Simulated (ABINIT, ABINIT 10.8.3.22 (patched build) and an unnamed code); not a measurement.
## NaMgF3 (Pm-3m): Bethe-Salpeter spectra with ABINIT

Wanted: excitons and ε₂ of NaMgF3 (Pm-3m), with cost.

Method: LDA and many-body steps on it, plane waves, in ABINIT 10.8.3.22 (patched build) and the unnamed code.

## (1) The structure

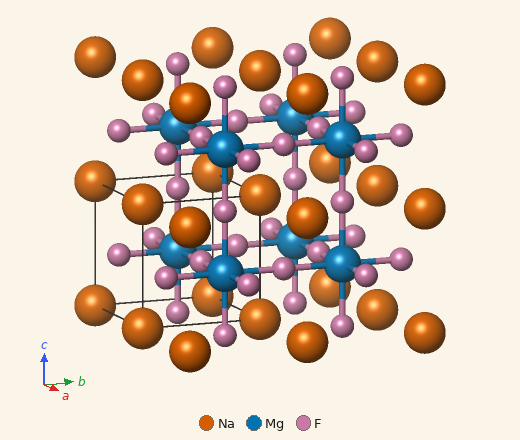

Start, viewed slightly off an axis; sodium orange, magnesium blue, fluorine pink. 2×2×2 cells are drawn. Some periodic images of atoms are drawn too.

Coordinates:

```cif
data_structure
_symmetry_space_group_name_H-M 'P 1'
_symmetry_Int_Tables_number 1
_cell_length_a 3.9508
_cell_length_b 3.9508
_cell_length_c 3.9508
_cell_angle_alpha 90.000
_cell_angle_beta 90.000
_cell_angle_gamma 90.000
_cell_volume 61.67
loop_
_atom_site_label
_atom_site_type_symbol
_atom_site_fract_x
_atom_site_fract_y
_atom_site_fract_z
_atom_site_occupancy
Na1 Na 0.00000 0.00000 0.00000 1
Mg2 Mg 0.50000 0.50000 0.50000 1
F3 F 0.50000 0.50000 0.00000 1
F4 F 0.50000 0.00000 0.50000 1
F5 F 0.00000 0.50000 0.50000 1
```

The cell and positions are those that the Materials Project relaxed with its own functionals (PBE, PBE+U or r2SCAN), kept fixed.

## (2) Empty states on the mesh, 2×2×2 mesh, 54 bands

This step: ABINIT 10.8.3.22 (patched build); DFT, LDA, plane waves, norm-conserving pseudopotentials.

The sums over transitions need many empty states on a uniform mesh; this step solves for them.

run.abi

```
acell 3*1.0 Angstrom
rprim 
  3.950839000000 0.000000000000 0.000000000000
  0.000000000000 3.950839000000 0.000000000000
  0.000000000000 0.000000000000 3.950839000000
ntypat 3
znucl 11 12 9
natom 5
typat 1 2 3 3 3
xred 
  0.000000000000 0.000000000000 0.000000000000
  0.500000000000 0.500000000000 0.500000000000
  0.500000000000 0.500000000000 0.000000000000
  0.500000000000 0.000000000000 0.500000000000
  0.000000000000 0.500000000000 0.500000000000
pp_dirpath "pseudos"
pseudos "Na.upf, Mg.upf, F.upf"
ecut 38
ngkpt 2 2 2
nshiftk 1
shiftk 0 0 0
kptopt 1
chksymbreak 0
iscf -2
irdden 1
istwfk *1
nband 54
nbdbuf 4
tolwfr 1e-09
nstep 60
prtvol 0
indata_prefix "in"
outdata_prefix "out"
tmpdata_prefix "tmp"
```

Command:

```sh
$ abinit run.abi > log
```

Numbers of over 12 decimals in the logs are rounded to 6 here.

The program printed:

```text
.Version 10.8.3.22 of ABINIT. v10.8.2 released Aug 2026.

 Symmetries : space group Pm -3 m (#221); Bravais cP (primitive cubic)
[... echo of the input left out ...]
== DATASET  1 ==================================================================
-   mpi_nproc: 1, omp_nthreads: -1 (-1 if OMP is not activated)

--- !DatasetInfo
iteration_state: {dtset: 1, }
dimensions: {natom: 5, nkpt: 4, mband: 54, nsppol: 1, nspinor: 1, nspden: 1, mpw: 4700, }
cutoff_energies: {ecut:  38.0, pawecutdg:  -1.0, }
[...]
0.76585    0.85276    0.85276    0.85276    0.89675    0.89675    0.89675    0.96478
   1.00765    1.00765    1.02520    1.13934    1.13934    1.13934    1.22861    1.22861
   1.37709    1.38216    1.38216    1.47116    1.47116    1.47117
 prteigrs : prtvol=0 or 1, do not print more k-points.

== END DATASET(S) ==============================================================
================================================================================

 -outvars: echo values of variables after computation  --------
            nband          54
             nkpt           4
          spgroup         221
 [... the other variables as echoed above ...]

 Calculation completed.
```

Run time: 19 s. Hardware: 1 MPI rank of Arm Neoverse V1, shared host; peak memory 0.08 GiB.

Numbers from this step:

| Quantity | Value |
| --- | --- |
| gap | 5.650 eV |
| k of the valence top | 0.5, 0.5, 0.5 |
| k of the conduction bottom | 0, 0, 0 |
| least direct gap | 6.107 eV |
| k points computed | 4 |
| lowest point of the top converged band, above the valence top | 35.84 eV |

On this mesh the gap is 5.650 eV.

The density comes from a self-consistent run that is not shown.

## (3) Screening, 2×2×2 mesh, 50 bands, screening to 98 eV

The RPA dielectric matrix is built and inverted for each q.

This step: RPA screening on LDA, plane waves, norm-conserving pseudopotentials.

run.abi, as its differences from that of step 2:

```diff
@@ -23,10 +23,11 @@
 chksymbreak 0
-iscf -2
-irdden 1
 istwfk *1
-nband 54
-nbdbuf 4
-tolwfr 1e-09
-nstep 60
-prtvol 0
+occopt 1
+irdwfk 1
+optdriver 3
+nband 50
+ecuteps 3.6
+inclvkb 2
+awtr 1
+symchi 1
 indata_prefix "in"
```

Command:

```sh
$ abinit run.abi > log
```

The program printed:

```text
.Version 10.8.3.22 of ABINIT. v10.8.2 released Aug 2026.

 Symmetries : space group Pm -3 m (#221); Bravais cP (primitive cubic)
[... echo of the input left out ...]
== DATASET  1 ==================================================================
-   mpi_nproc: 1, omp_nthreads: -1 (-1 if OMP is not activated)

--- !DatasetInfo
iteration_state: {dtset: 1, }
dimensions: {natom: 5, nkpt: 4, mband: 50, nsppol: 1, nspinor: 1, nspden: 1, mpw: 4700, }
cutoff_energies: {ecut:  38.0, pawecutdg:  -1.0, }
[...]
--------------------------------------------------------------------------------
[... chi0 elements left out ...]
 For q-point:  0.000010 0.000020 0.000030
  dielectric constant =   1.9294
  dielectric constant without local fields =   1.9928

  Average fulfillment of the sum rule on Im[epsilon] for q-point    1 :     19.85  [%]
[... wings left out ...]
  q-point number  2        q = ( 0.500000, 0.000000, 0.000000) [r.l.u.]
--------------------------------------------------------------------------------
[... chi0 elements left out ...]
  Average fulfillment of the sum rule on Im[epsilon] for q-point    2 :     26.47  [%]

 [... 2 further q-points ...]
```

Run time: 11 s. Hardware: 1 MPI rank; peak memory 0.2 GiB.

This step gave:

| Quantity | Value |
| --- | --- |
| ε∞ with local fields, on this mesh, along the program's q direction | 1.929 |
| the same without local fields | 1.993 |
| plasma frequency | 29.91 eV |
| plane waves in the screening matrix | 147 |

Local fields lower ε∞ by 3 %. On a Γ-centred mesh this coarse the value itself is usually too large, while a short band sum pulls it down.

## (4) Self-energy, 2×2×2 mesh, 50 bands, screening to 98 eV

The self-energy is evaluated for the states that the input lists, and the levels follow from it, in one-shot runs by the linearised quasiparticle equation.

This step: G0W0 on LDA, plane waves, norm-conserving pseudopotentials.

run.abi, as its differences from that of step 3:

```diff
@@ -26,8 +26,17 @@
 irdwfk 1
-optdriver 3
+optdriver 4
 nband 50
+gwcalctyp 0
+ecutsigx 38
+symsigma 1
+nkptgw 2
+kptgw 
+  0.5000000000 0.5000000000 0.5000000000
+  0.0000000000 0.0000000000 0.0000000000
+bdgw 
+  18 24
+  18 22
 ecuteps 3.6
-inclvkb 2
-awtr 1
-symchi 1
+irdscr 1
+ppmodel 1
 indata_prefix "in"
```

Command:

```sh
$ abinit run.abi > log
```

The program printed:

```text
.Version 10.8.3.22 of ABINIT. v10.8.2 released Aug 2026.

 Symmetries : space group Pm -3 m (#221); Bravais cP (primitive cubic)
[... echo of the input left out ...]
== DATASET  1 ==================================================================
-   mpi_nproc: 1, omp_nthreads: -1 (-1 if OMP is not activated)

--- !DatasetInfo
iteration_state: {dtset: 1, }
dimensions: {natom: 5, nkpt: 4, mband: 50, nsppol: 1, nspinor: 1, nspden: 1, mpw: 4700, }
cutoff_energies: {ecut:  38.0, pawecutdg:  -1.0, }
[...]
Band     E0 <VxcDFT>   SigX SigC(E0)      Z dSigC/dE  Sig(E)    E-E0       E
[...]
21   4.530 -10.163  -5.208  -2.251   0.900  -0.111  -7.729   2.434   6.965
       22  11.776 -12.005  -5.502  -2.644   0.896  -0.116  -8.549   3.456  15.232

== END DATASET(S) ==============================================================
================================================================================

 -outvars: echo values of variables after computation  --------
           etotal      0.0000000000E+00
            nband          50
             nkpt           4
          spgroup         221
 [... the other variables as echoed above ...]

 Calculation completed.
```

Wall time 6.6 s (1 MPI rank); peak memory 0.24 GiB.

This step gave:

| Item | Value |
| --- | --- |
| G0W0 gap on the points computed | 10.24 eV |
| starting gap on the mesh | 5.650 eV |
| k of the valence top | 0.5, 0.5, 0.5 |
| k of the conduction bottom | 0, 0, 0 |
| least direct G0W0 gap on the computed points | 10.74 eV |

The gap on the mesh goes from 5.65 eV to 10.24 eV, a correction of +4.59 eV.

The gap opens by 4.586 eV; the next steps shift the empty bands rigidly by 4.586 eV.

## (5) Excitons

Light makes an electron and a hole together. The Bethe-Salpeter equation adds their screened attraction and their exchange, in a window of bands around the gap.

This step: Bethe-Salpeter equation on LDA with a scissors shift, plane waves, norm-conserving pseudopotentials.

run.abi, as its differences from that of step 4:

```diff
@@ -26,17 +26,17 @@
 irdwfk 1
-optdriver 4
-nband 50
-gwcalctyp 0
-ecutsigx 38
-symsigma 1
-nkptgw 2
-kptgw 
-  0.5000000000 0.5000000000 0.5000000000
-  0.0000000000 0.0000000000 0.0000000000
-bdgw 
-  18 24
-  18 22
+optdriver 99
+bs_calctype 1
+mbpt_sciss 4.586 eV
+bs_loband 12
+nband 22
+bs_exchange_term 1
+bs_coulomb_term 11
+bs_coupling 0
+bs_algorithm 1
+bs_freq_mesh 0 17 0.1 eV
+zcut 0.15 eV
 ecuteps 3.6
+ecutwfn 19
+inclvkb 2
 irdscr 1
-ppmodel 1
 indata_prefix "in"
```

Command:

```sh
$ abinit run.abi > log
```

The program printed:

```text
.Version 10.8.3.22 of ABINIT. v10.8.2 released Aug 2026.

 Symmetries : space group Pm -3 m (#221); Bravais cP (primitive cubic)
[... echo of the input left out ...]
== DATASET  1 ==================================================================
-   mpi_nproc: 1, omp_nthreads: -1 (-1 if OMP is not activated)

--- !DatasetInfo
iteration_state: {dtset: 1, }
dimensions: {natom: 5, nkpt: 4, mband: 22, nsppol: 1, nspinor: 1, nspden: 1, mpw: 1654, }
cutoff_energies: {ecut:  19.0, pawecutdg:  -1.0, }
electrons: {nelect:   4.00000000E+01, charge:   0.00000000E+00, occopt:   1.00000000E+00, tsmear:   1.00000000E-02, }

 Exciton: Calculation of dielectric properties by solving the Bethe-Salpeter equation
 in frequency domain and reciprocal space on a transitions basis set.
 Based on a program developed by L. Reining, V. Olevano, F. Sottile,
 S. Albrecht, and G. Onida. Incorporated in ABINIT by M. Giantomassi.

.Using double precision arithmetic ; gwpc =  8

[... cell and pseudopotentials left out ...]
--------------------------------------------------------------------------------

 ==== K-mesh for the wavefunctions ====
 Number of points in the irreducible wedge :     4
[... list of points left out ...]
 Together with 48 symmetry operations and time-reversal symmetry
 yields     8 points in the full Brillouin Zone.

 ==== Q-mesh for the screening function ====
 Number of points in the irreducible wedge :     4
[... list of points left out ...]
 Together with 48 symmetry operations and time-reversal symmetry
 yields     8 points in the full Brillouin Zone.

 vcoul_init : cutoff-mode = AUXILIARY_FUNCTION
 q-points for optical limit:   1
     1)      0.000010    0.000020    0.000030
 setmesh: FFT mesh size selected  =    24x   24x   24
          total number of points  =        13824

 ==== Fundamental parameters for the solution of the Bethe-Salpeter equation: ====
 Algorithm: Direct diagonalization.
 Dimension of the v, W matrices,  npweps  = 147
 Cutoff for the wavefunctions,    npwwfn  = 1647
 Number of k-points in the IBZ,   nkibz   = 4
 Highest empty band included,     nband   = 22
 === Spin UP ===
 Number of resonant transitions          144
 Lowest occupied state                   12
 Highest occupied state                  20
 Lowest unoccupied state                 21
 Highest unoccupied state                22
 Minimum frequency [eV]           Emin    =   0.00
 Maximum frequency [eV]           Emax    =  17.00
 Frequency step [eV]              dE      =   0.10
 Lorentzian broadening [eV]       eta     =   0.15
 RPA L0 with KS energies and KS wavefunctions
 Scissors operator energy [eV] =          4.59
 Local fields effects (v term) included
 Excitonic effects (W term) included
 Full W_GG' included
 W is read from an external SCR file
 Resonant-only calculation (Hermitian case)

 Calculating epsilon_Macro(q-->0,w), along the following directions:
 q = (  1.188251  0.000000  0.000000) [r.l.u.]
 q = (  0.000000  1.188251  0.000000) [r.l.u.]
 q = (  0.000000  0.000000  1.188251) [r.l.u.]
 q = (  1.188251  0.000000  0.000000) [r.l.u.]
 q = (  0.000000  1.188251  0.000000) [r.l.u.]
 q = (  0.000000  0.000000  1.188251) [r.l.u.]
 Number of electrons calculated from density =   39.8874; Expected =   40.0000
 average of density, n =  0.095845
 r_s =    1.3555
 omega_plasma =   29.8635 [eV]

. Writing resonant excitonic Hamiltonian on file out_BSR; file size=   0.00 [Gb].
 Direct diagonalization of the resonant excitonic Hamiltonian, Matrix size= 144
. Using LAPACK sequential version.
 Excitonic eigenvalues in eV up to n=   32
   8.17747   8.17830   8.18137   8.35156   8.35316   8.35808  10.38087  10.38463
  10.38875  11.19315  11.19636  11.19807  11.23916  11.24098  11.24328  11.42872
  11.43894  11.46070  11.47171  11.47719  11.48457  11.49386  11.83368  11.83486
  11.91050  11.91132  11.91277  11.93831  11.93857  11.94012  12.14353  12.14504

 First excitonic eigenvalue=    8.18 [eV]
 Last  excitonic eigenvalue=   18.82 [eV]

 GW  direct gap      10.69  0.00 [eV]
 EXC direct gap       8.18  0.00 [eV]
 EXC binding energy   2.52  0.00 [eV]

 Excitonic eigenvalues up to the GW energy gap [eV]
  1 (  8.18  0.00)
  2 (  8.18  0.00)
  3 (  8.18  0.00)
  4 (  8.35  0.00)
  5 (  8.35  0.00)
  6 (  8.36  0.00)
  7 ( 10.38  0.00)
  8 ( 10.38  0.00)
  9 ( 10.39  0.00)

 Macroscopic dielectric function:
 omega [eV] <KS_RPA_nlf>  <GW_RPA_nlf>  <BSE>
   0.0000   1.4291   0.0000   1.2797   0.0000   1.3703   0.0000
   0.1000   1.4291   0.0002   1.2797   0.0000   1.3703   0.0001
   0.2000   1.4293   0.0004   1.2797   0.0001   1.3704   0.0002
   0.3000   1.4297   0.0006   1.2798   0.0001   1.3706   0.0004
   0.4000   1.4301   0.0008   1.2799   0.0002   1.3709   0.0005
   0.5000   1.4307   0.0010   1.2801   0.0002   1.3713   0.0006
   0.6000   1.4315   0.0012   1.2803   0.0003   1.3717   0.0007
   0.7000   1.4324   0.0014   1.2805   0.0003   1.3722   0.0008
   0.8000   1.4334   0.0017   1.2807   0.0004   1.3728   0.0010
   0.9000   1.4346   0.0019   1.2810   0.0004   1.3735   0.0011

 Writing KS-RPA macroscopic dielectric function without local fields to file: out_RPA_NLF_MDF
 Writing GW-RPA macroscopic dielectric function without local fields to file: out_GW_NLF_MDF
 Writing EXC Macroscopic dielectric function to file: out_EXC_MDF

== END DATASET(S) ==============================================================
================================================================================

 -outvars: echo values of variables after computation  --------
           etotal      0.0000000000E+00
            nband          22
             nkpt           4
          spgroup         221
 [... the other variables as echoed above ...]

 Calculation completed.
```

It took 5.8 s on 1 MPI rank; peak memory 0.09 GiB.

Numbers from this step:

```
direct gap of the transition levels                            : 10.69 eV
transitions in the window                                      : 144
first strong exciton (over a fiftieth of the strongest listed) : 8.177 eV
lowest state                                                   : 8.177 eV
binding of the lowest state below the direct gap               : 2.515 eV
Coulomb term of one mesh cell                                  : 2.682 eV
```

The binding is 0.94 times the screened Coulomb term of one mesh cell (2.68 eV), so it is not shown settled.

The lowest state lies at 8.177 eV, 2.515 eV under the direct gap.

Lines within 3 meV are set at the lowest of them, and the highest group, which the list may cut short, is left out; lines within 3 meV are set at the lowest of them, and the highest group, which the list may cut short, is left out. Lines of the exciton spectrum (strongest = 100):

```
position (eV)  lines merged  oscillator strength, relative
        8.178             2                            100
        8.181             1                             49
        8.352             2                            0.0
        8.358             1                            0.0
       10.381             1                            1.3
       10.385             1                            1.8
       10.389             1                            1.7
       11.193             1                            0.1
       11.196             2                            0.1
```

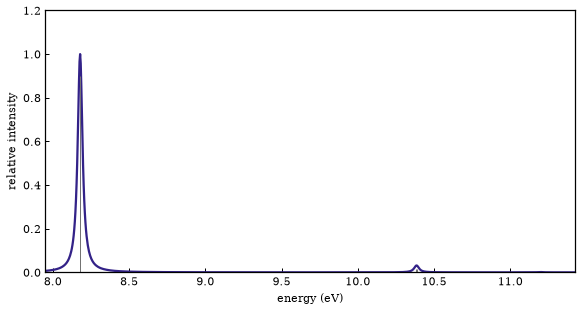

The exciton spectrum, broadened with Lorentzians of width 0.038 eV; bars mark the lines.

The ε₂ has structure finer than the step of the table below, so its rows give means over 1 eV, whole bins alone (the curve runs from 0 to 16.9 eV). Peaks (eV: height): BSE 8.2: 4.93, 11.5: 3.68, 13.6: 1.29; no electron-hole interaction 10.7: 3.26, 14.1: 4.15, 16.8: 1.18; Kohn-Sham, no shift 6.1: 3.26, 9.5: 4.05, 12.2: 1.17, 15.6: 0.768.

Mean over the three Cartesian directions of q; broadening 0.15 eV; transition window only. Limits: finite bands, cutoff and mesh; coarse k mesh; exciton not shown settled in the k mesh. ε₂ against photon energy; means over each step:

```
photon energy (eV)      BSE  no electron-hole interaction  Kohn-Sham, no shift
                 1  0.00121                        4.7e-4              0.00213
                 2  0.00264                       0.00102              0.00488
                 3  0.00458                       0.00164              0.00954
                 4  0.00760                       0.00243               0.0208
                 5   0.0134                       0.00352               0.0793
                 6   0.0283                       0.00518                 1.25
                 7    0.102                       0.00804                0.148
                 8     1.88                        0.0141               0.0912
                 9    0.267                        0.0332                0.834
                10    0.135                         0.277                 1.21
                11    0.966                          1.13                0.556
                12    0.758                        0.0801                0.945
                13    0.349                         0.139                0.296
                14    0.686                          1.76                0.190
                15    0.297                         0.410                0.136
                16    0.172                         0.735                0.229
```

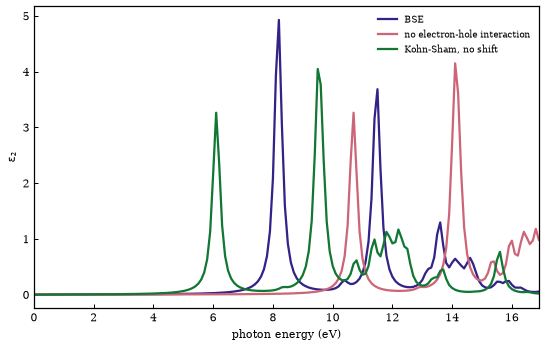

ε₂, plotted against photon energy.

[end of part 1 of 3]

[Paths, hosts, dates, memory and timing lines, banners, echoed tables and standing remarks are left out of the program output.]

[Logs are printed without paths, hosts, clocks, repeated set-up lines and the standing remarks that a program may print on its own settings, such as how far it seeks lower states.]

[Runs of the session that timed out or met a known fault of the program may be left out.]

[Hosts, paths, dates, database ids (printed as entryN), source tags and the programs' standing remarks are cut or masked in the printed files.]

[G0W0 gaps are taken among the corrected bands and points alone; a level outside them can change the order at an edge.]

[Where the unnamed code stands beside ABINIT at settings called matched, ABINIT's density can come from a denser mesh and the files from another edition; pairs whose starting gaps differed by over 0.03 eV were left out, so agreement reads better than it is.]
